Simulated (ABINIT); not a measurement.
# BN (P6_3mc): G0W0 in ABINIT against the exchange cutoff

Aim: move the exchange cutoff of a G0W0 run on BN (P6_3mc) over a wide range.

Calculated with ABINIT 10.8.3; PBEsol and many-body steps on it, plane waves.

The database entry behind the starting cell has ideal inner coordinates that were not refined, so it need not match the best structure at ambient conditions.

## Step 1: The structure

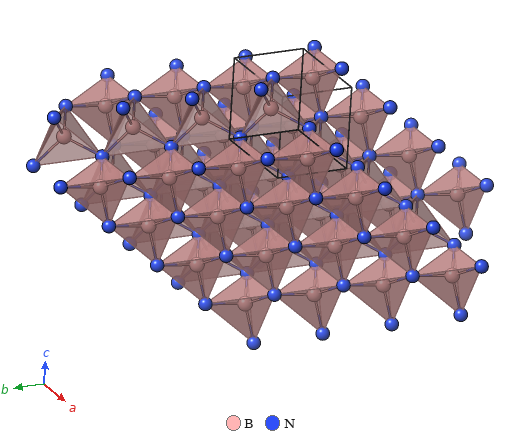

Start, viewed from a free direction; boron pink, nitrogen blue. 4×4×1 cells are drawn. Some periodic images of atoms are drawn too.

The cell and positions come from the Crystallography Open Database and are kept as given unless a step says otherwise. This is not the form that BN usually takes at ambient conditions.

## Step 2: Screening, 3×3×2 mesh, 17 bands, screening to 106.1 eV

This step: ABINIT 10.8.3; RPA screening on PBEsol, plane waves, norm-conserving pseudopotentials.

The RPA dielectric matrix is built and inverted for each q.

run.abi reads:

```
acell 3*1.0 Angstrom
rprim 
  2.536000000002 -0.000000000000 0.000000000000
  -1.268000000000 2.196240423999 0.000000000000
  0.000000000000 0.000000000000 4.199000000000
ntypat 2
znucl 5 7
natom 4
typat 1 1 2 2
xred 
  0.666666666667 0.333333333333 0.000000000000
  0.333333333333 0.666666666667 0.500000000000
  0.666666666667 0.333333333333 0.375000000000
  0.333333333333 0.666666666667 0.875000000000
pp_dirpath "pseudos"
pseudos "B.upf, N.upf"
ecut 36
ngkpt 3 3 2
nshiftk 1
shiftk 0 0 0
kptopt 1
chksymbreak 0
istwfk *1
occopt 1
irdwfk 1
optdriver 3
nband 17
ecuteps 3.9
inclvkb 2
awtr 1
symchi 1
indata_prefix "in"
outdata_prefix "out"
tmpdata_prefix "tmp"
```

Run with:

```console
OMP_NUM_THREADS=1 mpirun -n 4 abinit run.abi > log
```

What it wrote:

```text
.Version 10.8.3 of ABINIT. v10.8.2 released Aug 2026.

 Symmetries : space group P6_3 m c (#186); Bravais hP (primitive hexag.)
[... echo of the input left out ...]
== DATASET  1 ==================================================================
-   mpi_nproc: 4, omp_nthreads: 1 (-1 if OMP is not activated)

--- !DatasetInfo
iteration_state: {dtset: 1, }
dimensions: {natom: 4, nkpt: 6, mband: 17, nsppol: 1, nspinor: 1, nspden: 1, mpw: 1677, }
cutoff_energies: {ecut:  36.0, pawecutdg:  -1.0, }
electrons: {nelect:   1.60000000E+01, charge:   0.00000000E+00, occopt:   1.00000000E+00, tsmear:   1.00000000E-02, }

 SCREENING: Calculation of the susceptibility and dielectric matrices

 Based on a program developped by R.W. Godby, V. Olevano, G. Onida, and L. Reining.
 Incorporated in ABINIT by V. Olevano, G.-M. Rignanese, and M. Torrent.
.Using double precision arithmetic ; gwpc =  8

[... cell and pseudopotentials left out ...]
--------------------------------------------------------------------------------

 ==== K-mesh for the wavefunctions ====
 Number of points in the irreducible wedge :     6
[... list of points left out ...]
 Together with 12 symmetry operations and time-reversal symmetry
 yields    18 points in the full Brillouin Zone.

 ==== Q-mesh for the screening function ====
 Number of points in the irreducible wedge :     6
[... list of points left out ...]
 Together with 12 symmetry operations and time-reversal symmetry
 yields    18 points in the full Brillouin Zone.

 setmesh: FFT mesh size selected  =    15x   15x   30
          total number of points  =         6750

 vcoul_init : cutoff-mode = AUXILIARY_FUNCTION
 q-points for optical limit:   1
     1)      0.000010    0.000020    0.000030

- screening: taking advantage of time-reversal symmetry
- Maximum band index for partially occupied states nbvw = 8
- Remaining bands to be divided among processors   nbcw = 9
- Number of bands treated by each node ~2

 Number of electrons calculated from density =   16.0000; Expected =   16.0000
 average of density, n =  0.101379
 r_s =    1.3304
 omega_plasma =   30.7135 [eV]

 calculating chi0 at frequencies [eV] :
  1    0.000000E+00    0.000000E+00
  2    0.000000E+00    3.071353E+01

--------------------------------------------------------------------------------
  q-point number  1        q = ( 0.000000, 0.000000, 0.000000) [r.l.u.]
--------------------------------------------------------------------------------
[... chi0 elements left out ...]
 For q-point:  0.000010 0.000020 0.000030
  dielectric constant =   5.1137
  dielectric constant without local fields =   5.3149

  Average fulfillment of the sum rule on Im[epsilon] for q-point    1 :     24.49  [%]
[... wings left out ...]
  q-point number  2        q = ( 0.333333, 0.000000, 0.000000) [r.l.u.]
--------------------------------------------------------------------------------
[... chi0 elements left out ...]
  Average fulfillment of the sum rule on Im[epsilon] for q-point    2 :     36.24  [%]

 [... 4 further q-points ...]
```

It took 3.1 s on 4 MPI ranks of Arm Neoverse N1, shared host; peak memory 0.27 GiB; 12 s of CPU time.

This step gave:

```yaml
eps_infinity_with_local_fields_on_this_mesh_along_the_program_s_q_direction: 5.114
the_same_without_local_fields: 5.315
plasma_frequency: 30.71 eV
plane_waves_in_the_screening_matrix: 55
```

Local fields lower ε∞ by 4 %. On a Γ-centred mesh this coarse the value itself is usually too large, while a short band sum pulls it down.

## Step 3: 3.6 Ha

This step: G0W0 on PBEsol, plane waves, norm-conserving pseudopotentials.

Edit run.abi of step 2 so:

```diff
@@ -25,8 +25,17 @@
 irdwfk 1
-optdriver 3
+optdriver 4
 nband 17
+gwcalctyp 0
+ecutsigx 3.6
+symsigma 1
+nkptgw 2
+kptgw 
+  0.0000000000 0.0000000000 0.0000000000
+  0.3333333333 0.3333333333 0.0000000000
+bdgw 
+  7 10
+  7 11
 ecuteps 3.9
-inclvkb 2
-awtr 1
-symchi 1
+irdscr 1
+ppmodel 1
 indata_prefix "in"
```

What it wrote:

```text
.Version 10.8.3 of ABINIT. v10.8.2 released Aug 2026.

 Symmetries : space group P6_3 m c (#186); Bravais hP (primitive hexag.)
[... echo of the input left out ...]
== DATASET  1 ==================================================================
-   mpi_nproc: 4, omp_nthreads: 1 (-1 if OMP is not activated)

--- !DatasetInfo
iteration_state: {dtset: 1, }
dimensions: {natom: 4, nkpt: 6, mband: 17, nsppol: 1, nspinor: 1, nspden: 1, mpw: 1677, }
cutoff_energies: {ecut:  36.0, pawecutdg:  -1.0, }
electrons: {nelect:   1.60000000E+01, charge:   0.00000000E+00, occopt:   1.00000000E+00, tsmear:   1.00000000E-02, }

 SIGMA: Calculation of the GW corrections

 Based on a program developped by R.W. Godby, V. Olevano, G. Onida, and L. Reining.
 Incorporated in ABINIT by V. Olevano, G.-M. Rignanese, and M. Torrent.
.Using double precision arithmetic ; gwpc =  8

[... cell and pseudopotentials left out ...]
--------------------------------------------------------------------------------

 ==== K-mesh for the wavefunctions ====
 Number of points in the irreducible wedge :     6
[... list of points left out ...]
 Together with 12 symmetry operations and time-reversal symmetry
 yields    18 points in the full Brillouin Zone.

 ==== Q-mesh for screening function ====
 Number of points in the irreducible wedge :     6
[... list of points left out ...]
 Together with 12 symmetry operations and time-reversal symmetry
 yields    18 points in the full Brillouin Zone.

 vcoul_init : cutoff-mode = AUXILIARY_FUNCTION
 q-points for optical limit:   1
     1)      0.000010    0.000020    0.000030
 setmesh: FFT mesh size selected  =    15x   15x   30
          total number of points  =         6750

 Number of electrons calculated from density =   16.0000; Expected =   16.0000
 average of density, n =  0.101379
 r_s =    1.3304
 omega_plasma =   30.7135 [eV]

 === KS Band Gaps ===
  >>>> For spin  1
   Minimum direct gap =   8.4459 [eV], located at k-point      :   0.0000  0.0000  0.0000
   Fundamental gap    =   5.0411 [eV], Top of valence bands at :   0.0000  0.0000  0.0000
                                       Bottom of conduction at :   0.3333  0.3333  0.0000
 SIGMA fundamental parameters:
 PLASMON POLE MODEL  1
 number of plane-waves for SigmaX                   43
 number of plane-waves for SigmaC and W             43
 number of plane-waves for wavefunctions          1677
 number of bands                                    17
 number of independent spin polarizations            1
 number of spinorial components                      1
 number of k-points in IBZ                           6
 number of q-points in IBZ                           6
 number of symmetry operations                      12
 number of k-points in BZ                           18
 number of q-points in BZ                           18
 number of frequencies for dSigma/dE                 9
 frequency step for dSigma/dE [eV]                0.25
 number of omega for Sigma on real axis              0
 max omega for Sigma on real axis  [eV]           0.00
 zcut for avoiding poles [eV]                     0.10

 EPSILON^-1 parameters (SCR file):
 dimension of the eps^-1 matrix on file             55
 dimension of the eps^-1 matrix used                43
 number of plane-waves for wavefunctions          1677
 number of bands                                    17
 number of q-points in IBZ                           6
 number of frequencies                               2
 number of real frequencies                          1
 number of imag frequencies                          1

 matrix elements of self-energy operator (all in [eV])

 Perturbative Calculation

--- !SelfEnergy_ee
iteration_state: {dtset: 1, }
kpoint     : [   0.000,    0.000,    0.000, ]
spin       : 1
KS_gap     :    8.446
QP_gap     :    9.788
Delta_QP_KS:    1.342
data: !SigmaeeData |
     Band     E0 <VxcDFT>   SigX SigC(E0)      Z dSigC/dE  Sig(E)    E-E0       E
        7   8.522 -18.525 -20.056   4.157   0.838  -0.194 -16.325   2.200  10.722
        8   8.522 -18.525 -20.056   4.157   0.838  -0.194 -16.325   2.200  10.722
        9  16.968 -13.576  -6.009  -3.443   0.859  -0.164 -10.034   3.542  20.510
       10  16.968 -13.576  -6.009  -3.443   0.859  -0.164 -10.034   3.542  20.510

--- !SelfEnergy_ee
iteration_state: {dtset: 1, }
kpoint     : [   0.333,    0.333,    0.000, ]
spin       : 1
KS_gap     :   10.530
QP_gap     :   12.554
Delta_QP_KS:    2.024
data: !SigmaeeData |
     Band     E0 <VxcDFT>   SigX SigC(E0)      Z dSigC/dE  Sig(E)    E-E0       E
        7   3.033 -16.107 -19.844   4.583   0.822  -0.217 -15.412   0.696   3.729
        8   3.033 -16.108 -19.844   4.583   0.822  -0.217 -15.412   0.696   3.729
        9  13.563 -12.056  -5.881  -3.052   0.871  -0.148  -9.337   2.720  16.283
       10  22.069 -15.753  -5.938  -4.211   0.831  -0.204 -11.098   4.655  26.724
       11  22.069 -15.753  -5.938  -4.211   0.831  -0.204 -11.098   4.655  26.724

== END DATASET(S) ==============================================================
================================================================================

 -outvars: echo values of variables after computation  --------
           etotal      0.0000000000E+00
            nband          17
             nkpt           6
          spgroup         186
 [... the other variables as echoed above ...]

 Calculation completed.
```

The job ended after 2.8 s (4 MPI ranks; peak memory 0.07 GiB).

This step gave:

```yaml
g0w0_gap_on_the_points_computed: 5.561 eV
starting_gap_on_the_mesh: 5.041 eV
k_of_the_valence_top: 0, 0, 0
k_of_the_conduction_bottom: 0.3333, 0.3333, 0
z_at_the_valence_top: 0.838
z_at_the_conduction_bottom: 0.871
least_direct_g0w0_gap_on_the_computed_points: 9.788 eV
```

## Step 4: 7.2 Ha

Edit run.abi of step 3 so:

```diff
@@ -28,3 +28,3 @@
 gwcalctyp 0
-ecutsigx 3.6
+ecutsigx 7.2
 symsigma 1
```

What it wrote:

```text
.Version 10.8.3 of ABINIT. v10.8.2 released Aug 2026.

 Symmetries : space group P6_3 m c (#186); Bravais hP (primitive hexag.)
[... echo of the input left out ...]
== DATASET  1 ==================================================================
-   mpi_nproc: 4, omp_nthreads: 1 (-1 if OMP is not activated)

--- !DatasetInfo
iteration_state: {dtset: 1, }
dimensions: {natom: 4, nkpt: 6, mband: 17, nsppol: 1, nspinor: 1, nspden: 1, mpw: 1677, }
cutoff_energies: {ecut:  36.0, pawecutdg:  -1.0, }
electrons: {nelect:   1.60000000E+01, charge:   0.00000000E+00, occopt:   1.00000000E+00, tsmear:   1.00000000E-02, }

 SIGMA: Calculation of the GW corrections

 Based on a program developped by R.W. Godby, V. Olevano, G. Onida, and L. Reining.
 Incorporated in ABINIT by V. Olevano, G.-M. Rignanese, and M. Torrent.
.Using double precision arithmetic ; gwpc =  8

[... cell and pseudopotentials left out ...]
--------------------------------------------------------------------------------

 ==== K-mesh for the wavefunctions ====
 Number of points in the irreducible wedge :     6
[... list of points left out ...]
 Together with 12 symmetry operations and time-reversal symmetry
 yields    18 points in the full Brillouin Zone.

 ==== Q-mesh for screening function ====
 Number of points in the irreducible wedge :     6
[... list of points left out ...]
 Together with 12 symmetry operations and time-reversal symmetry
 yields    18 points in the full Brillouin Zone.

 vcoul_init : cutoff-mode = AUXILIARY_FUNCTION
 q-points for optical limit:   1
     1)      0.000010    0.000020    0.000030
 setmesh: FFT mesh size selected  =    15x   15x   32
          total number of points  =         7200

 Number of electrons calculated from density =   16.0000; Expected =   16.0000
[...]
number of omega for Sigma on real axis              0
 max omega for Sigma on real axis  [eV]           0.00
 zcut for avoiding poles [eV]                     0.10

 EPSILON^-1 parameters (SCR file):
 dimension of the eps^-1 matrix on file             55
 dimension of the eps^-1 matrix used                55
 number of plane-waves for wavefunctions          1677
 number of bands                                    17
 number of q-points in IBZ                           6
 number of frequencies                               2
 number of real frequencies                          1
 number of imag frequencies                          1

 matrix elements of self-energy operator (all in [eV])

 Perturbative Calculation

--- !SelfEnergy_ee
iteration_state: {dtset: 1, }
kpoint     : [   0.000,    0.000,    0.000, ]
spin       : 1
KS_gap     :    8.446
QP_gap     :   10.619
Delta_QP_KS:    2.173
data: !SigmaeeData |
     Band     E0 <VxcDFT>   SigX SigC(E0)      Z dSigC/dE  Sig(E)    E-E0       E
        7   8.522 -18.525 -21.702   4.155   0.836  -0.196 -17.707   0.818   9.340
        8   8.522 -18.525 -21.702   4.155   0.836  -0.196 -17.707   0.818   9.340
        9  16.968 -13.576  -6.653  -3.437   0.858  -0.165 -10.584   2.991  19.959
[...]
--- !SelfEnergy_ee
iteration_state: {dtset: 1, }
kpoint     : [   0.333,    0.333,    0.000, ]
spin       : 1
KS_gap     :   10.530
QP_gap     :   12.923
Delta_QP_KS:    2.393
data: !SigmaeeData |
     Band     E0 <VxcDFT>   SigX SigC(E0)      Z dSigC/dE  Sig(E)    E-E0       E
[...]
10  22.069 -15.753  -7.194  -4.228   0.829  -0.207 -12.163   3.589  25.658
       11  22.069 -15.753  -7.194  -4.228   0.829  -0.207 -12.163   3.590  25.659

== END DATASET(S) ==============================================================
================================================================================

 -outvars: echo values of variables after computation  --------
           etotal      0.0000000000E+00
            nband          17
             nkpt           6
          spgroup         186
 [... the other variables as echoed above ...]

 Calculation completed.
```

The job ended after 2.9 s (4 MPI ranks; peak memory 0.08 GiB; 11 s of CPU time).

Numbers from this step:

* G0W0 gap on the points computed: 6.586 eV
* starting gap on the mesh: 5.041 eV
* k of the valence top: 0, 0, 0
* k of the conduction bottom: 0.3333, 0.3333, 0
* Z at the valence top: 0.836
* Z at the conduction bottom: 0.87
* least direct G0W0 gap on the computed points: 10.62 eV

(Continued in part 2 of 2.)

[Paths, hosts, dates, memory and timing lines, banners, echoed tables and standing remarks are left out of the program output.]

[Logs are printed without paths, hosts, clocks, repeated set-up lines and the standing remarks that a program may print on its own settings, such as how far it seeks lower states.]

[Runs of the session that timed out or met a known fault of the program may be left out.]

[Hosts, paths, dates, database ids (printed as entryN), source tags and the programs' standing remarks are cut or masked in the printed files.]

[G0W0 gaps are taken among the corrected bands and points alone; a level outside them can change the order at an edge.]

[Where the unnamed code stands beside ABINIT at settings called matched, ABINIT's density can come from a denser mesh and the files from another edition; pairs whose starting gaps differed by over 0.03 eV were left out, so agreement reads better than it is.]
